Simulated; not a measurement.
# AlBSiH3F: single-point calculation

System: AlBSiH3F.
Method: RHF-CCSD(T), frozen core/def2-TZVPP.

The geometry comes from this level: PBE0-D4/def2-TZVP.

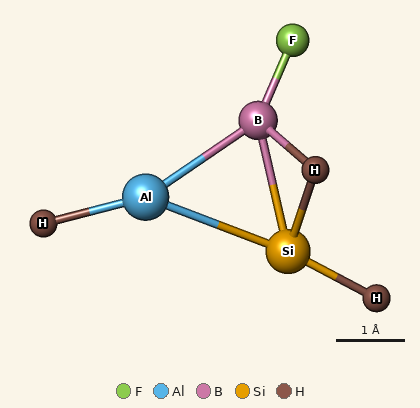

**Figure 1.** The structure (ball-and-stick view, seen on its broad side). Sticks mark near contacts. Bond lengths as drawn: Al–B 2.08 Å, Al–H 1.58 Å, Al–Si 2.34 Å, B–F 1.32 Å, B–H 1.44 Å, B–Si 2.01 Å and H–Si 1.51 to 1.61 Å.

The input:
```yaml
crystal:
  periodic: [false, false, false]
  atoms:
    - {symbol: F, position_ang: [-0.835200, -1.702948, 1.224124]}
    - {symbol: Al, position_ang: [1.591099, 0.105091, -0.045346]}
    - {symbol: B, position_ang: [-0.209926, -0.754827, 0.543125]}
    - {symbol: Si, position_ang: [-0.536334, 0.693785, -0.807556]}
    - {symbol: H, position_ang: [3.084859, 0.024303, -0.567861]}
    - {symbol: H, position_ang: [-0.851610, 0.515804, 0.758034]}
    - {symbol: H, position_ang: [-1.824585, 1.279645, -1.327230]}
basis:
  gaussian: {orbitals: def2-TZVPP}
correlation: {method: ccsd_t}
```

Launched with:
```bash
dft run in.yaml --threads 2 --pin off --events-out ev --progress --plain --max-ram 4352MiB
```

What the program printed:
```
Functional definition: HF
  name "HF"
  cite "Fock, Z. Phys. 61, 126 (1930) doi:10.1007/BF01340294"
  parent pbe
  exchange = exact_x
  correlation = 0
1135 factors; integrals over basis functions are off by at most 1.3e-3 eV
mean field evaluation 1: about -17867.9437 eV, gradient 2.7e1 eV
mean field evaluation 2: about -17868.1885 eV, gradient 2.7e1 eV
mean field evaluation 4: about -17870.4721 eV, gradient 3.5e0 eV
mean field evaluation 8: about -17870.5587 eV, gradient 3.5e-1 eV
mean field evaluation 16: about -17870.5600 eV, gradient 2.2e-6 eV
mean field -17870.56001665 eV, -656.7309675112 hartree, gradient 2.2e-6 eV, S^2 0.000000; 0 other end points of the search recorded, 0 dependent functions left out
12 core orbitals not correlated: weight in the atoms' cores, before any rotation towards them, 1.000 or more for the frozen orbitals, at most 0.000 for the correlated occupied ones
reference -17870.56001665 eV, -656.7309675112 hartree; 10, 10 occupied and 166, 166 virtual orbitals, 1135 factors
second order -15.04256169 eV of doubles, -0.00000000 eV of singles
cycle   1  -15.40999849 eV  change   -3.7e-1 eV  update   1.0e-1
cycle   2  -15.83335005 eV  change   -4.2e-1 eV  update   3.4e-2
cycle   3  -15.93699688 eV  change   -1.0e-1 eV  update   1.9e-2
cycle   4  -15.92938524 eV  change    7.6e-3 eV  update   5.2e-3
cycle   5  -15.92600554 eV  change    3.4e-3 eV  update   2.7e-3
cycle   6  -15.92666244 eV  change   -6.6e-4 eV  update   9.9e-4
cycle   7  -15.92645539 eV  change    2.1e-4 eV  update   5.0e-4
cycle   8  -15.92631275 eV  change    1.4e-4 eV  update   2.1e-4
cycle   9  -15.92641556 eV  change   -1.0e-4 eV  update   9.0e-5
cycle  10  -15.92644013 eV  change   -2.5e-5 eV  update   3.3e-5
cycle  11  -15.92641334 eV  change    2.7e-5 eV  update   1.4e-5
cycle  12  -15.92641978 eV  change   -6.4e-6 eV  update   6.5e-6
```

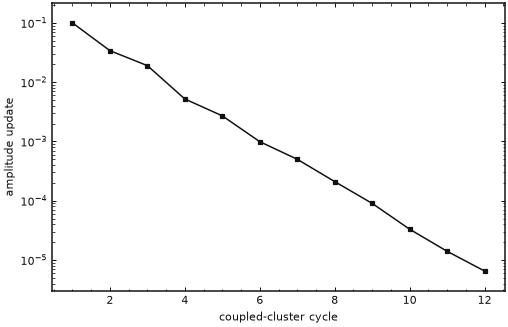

**Figure 2.** Convergence of the coupled-cluster equations: amplitude update against the coupled-cluster cycle. The residual falls at every step.

```
perturbative correction -0.70181278 eV, -0.0257911441 hartree
Total energy: -17887.18824921 eV, -657.3420437870 hartree
```

Results in brief:

| quantity | value |
| --- | --- |
| outcome | converged |
| total energy | −17887.1882 eV |
| mean-field energy | −17870.5600 eV |
| CCSD correlation | −15.9264 eV |
| (T) correction | −0.7018 eV |
| T1 diagnostic | 0.016 |
| SCF solution under orbital rotations | stable |
| hardware | 2 threads of Arm Neoverse V1, 23 GiB of memory available, shared host |
| wall time | 43 s (CPU time 85 s) |
| peak memory | 1.8 GiB |
